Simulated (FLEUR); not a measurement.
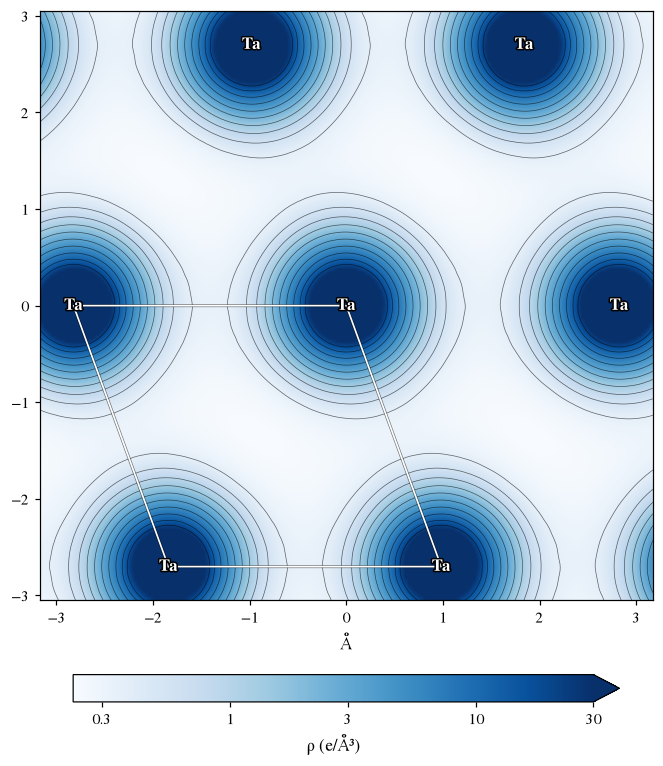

*Ta. Electron density on the (010) plane of the conventional cell.*

Space group P-1; changed on purpose from its base cell (cell strained at random at fixed volume); spin-polarised.

All numbers below come from Kohn-Sham DFT of a periodic cell, PBE with D3, all-electron (FLEUR).

Read the bonding off the picture.

Answer. The section cuts through Ta sites.
Ta–Ta (2.82 Å): the density is about 0.33 e/Å³ at the midpoint.
Ta–Ta (2.87 Å): the density is about 0.3 e/Å³ at the midpoint.
Between the atoms the lowest density in this plane is 0.23 e/Å³.

Cost: the PBE+D3 single point behind this took 2 min of wall time on one thread of Intel Xeon Platinum 8175M (Skylake/Cascade Lake). Command: `inpgen -f crystal.txt -profile fastHighL; fleur`. The host was shared, so the time is rough.
